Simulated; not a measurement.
# Relaxation around Ti on the In site in InP

Ti on the In site in InP, a crystal with space group F4̄3m: charge state +1, in a supercell of 64 atoms. The atoms were relaxed with PBE.

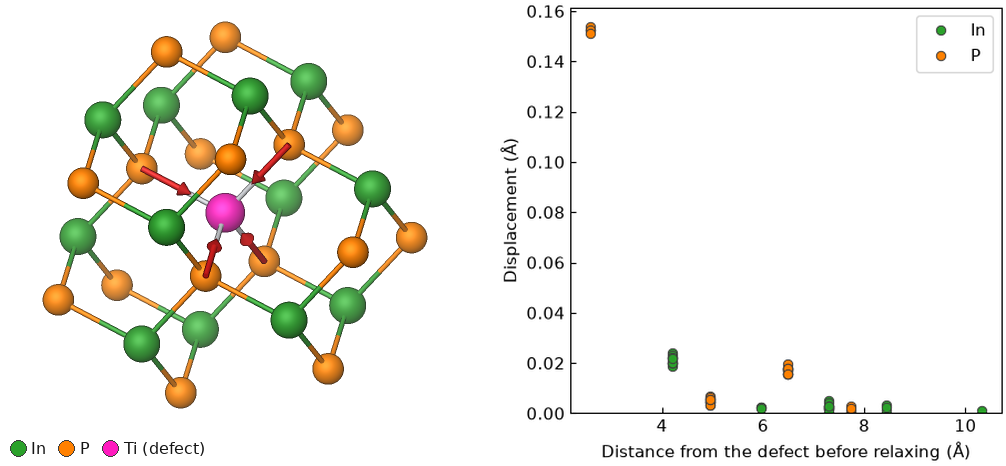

Left: the surroundings of the defect before relaxing, with arrows 10 times as long as the displacements. Right: how far each other atom moves.

The nearest neighbours of the Ti atom are four P. Their distance from it shrinks from 2.58 to 2.43 Å on average. The largest displacement of another atom is 0.15 Å; beyond 6.0 Å, half the shortest distance between a defect and its periodic image, no atom moves by more than 0.02 Å.

Cost of the run (relaxation of atoms, PBE, TiIn31P32, 64 atoms, charge +1, k-mesh 2×2×2, cutoff 420 eV): 8.3 min of wall time on 4 threads of Arm Neoverse V2, shared host.
